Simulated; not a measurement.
Start from this file.

```
CELL_PARAMETERS angstrom
5.65795 0.00000 0.00000
0.00000 5.65795 0.00000
0.00000 0.00000 5.65795
ATOMIC_POSITIONS crystal
Ga 0.00000 0.00000 0.00000
As 0.25000 0.25000 0.75000
Ga 0.00000 0.50000 0.50000
As 0.25000 0.75000 0.25000
Ga 0.50000 0.00000 0.50000
As 0.75000 0.25000 0.25000
Ga 0.50000 0.50000 0.00000
As 0.75000 0.75000 0.75000
```

### Interpret the file: composition, symmetry and coordination.

The solid is GaAs. It takes space group F-43m (No. 216) on a face-centred cubic lattice. Prototype: zinc blende (sphalerite type). One cell contains 4 Ga, 4 As, 8 atoms in all. The polyhedra are GaAs4 tetrahedra; they share corners. Ga sits among four As in a tetrahedral arrangement at 2.45 Å. Each As atom has four Ga in a tetrahedral arrangement at 2.45 Å around it. The bonds build a three-dimensional framework.

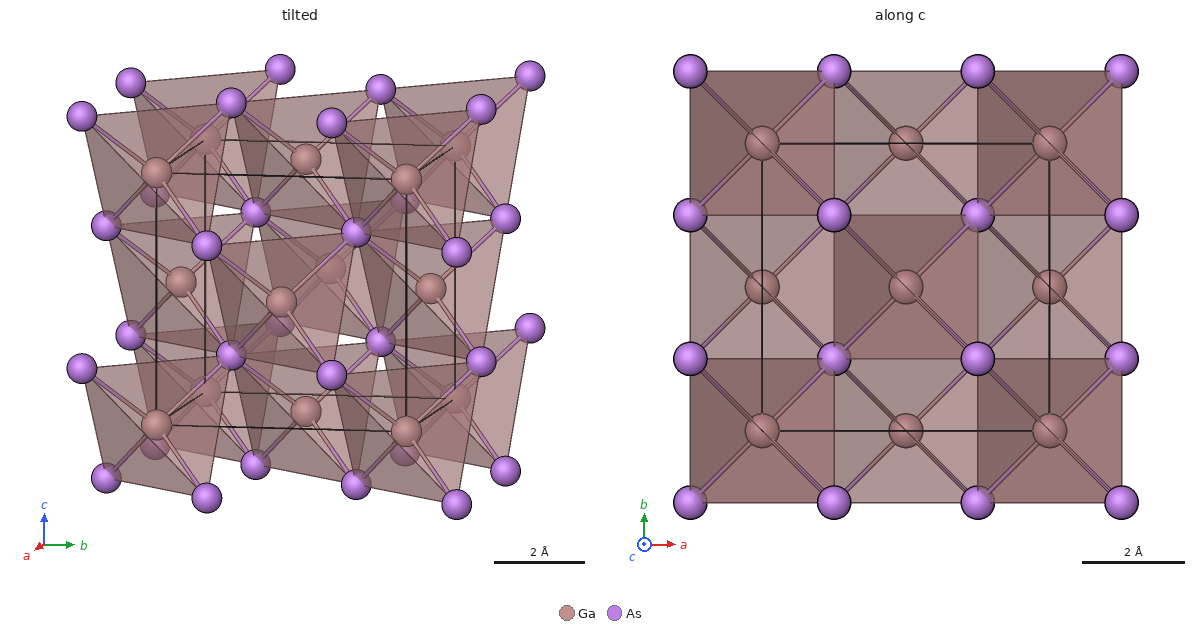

Polyhedral drawing of the structure, looking slightly off an axis and along the c axis. Lines trace the edges of the conventional unit cell. Some atoms of the next cells are drawn as well.

Provenance: a structure listed in the Materials Project. Earlier steps of the study, as a rule a relaxation of our own, may have changed the cell and positions, so they can lie some per cent off the listed ones. The program was used for an electronic-structure calculation on it.

Run time: a run of the calculation behind this (2 atoms in its input) took 2.2 s on 4 threads of Arm Neoverse V1, with a peak memory of 0.36 GiB. The command was `dft run input.yaml --threads 4 --pin off --max-ram 10240MiB --backend cpu --events-out ev --progress --plain --runs-dir out`. The host was shared, and the program was a development build.
